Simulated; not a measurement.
# Relaxation around Y on the Mg site in MgF₂

Y on the Mg site in MgF₂, a crystal with space group P4₂/mnm: charge state −1, in a supercell of 72 atoms. The atoms were relaxed with PBEsol.

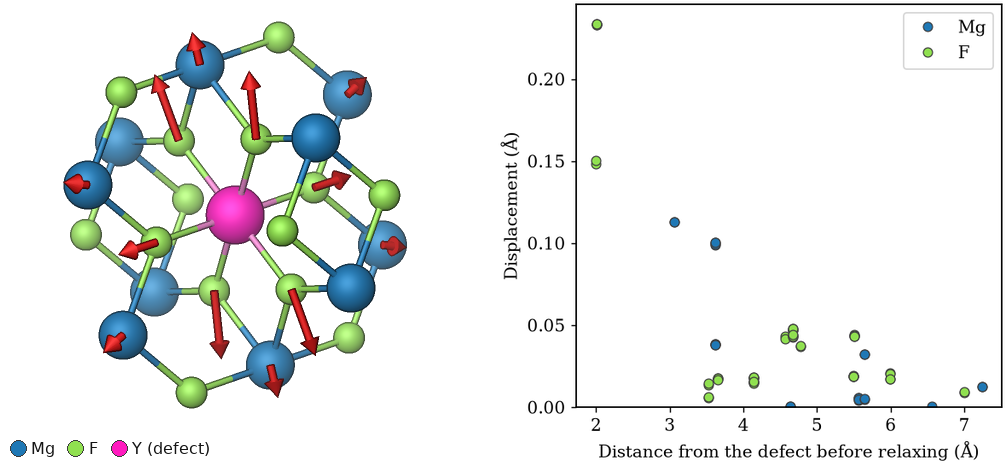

Left: the surroundings of the defect before relaxing, with arrows 6 times as long as the displacements. Right: how far each other atom moves.

The nearest neighbours of the Y atom are six F. Their distance from it grows from 2.00 to 2.18 Å on average. They don't all do so alike: afterwards they lie between 2.14 and 2.20 Å away. The largest displacement of another atom is 0.23 Å; beyond 4.6 Å, half the shortest distance between a defect and its periodic image, no atom moves by more than 0.05 Å.

Run time: 67 s on 4 threads of Arm Neoverse V2, shared host (relaxation of atoms, PBEsol, YMg23F48, 72 atoms, charge -1, k-mesh 1×1×1, cutoff 420 eV).
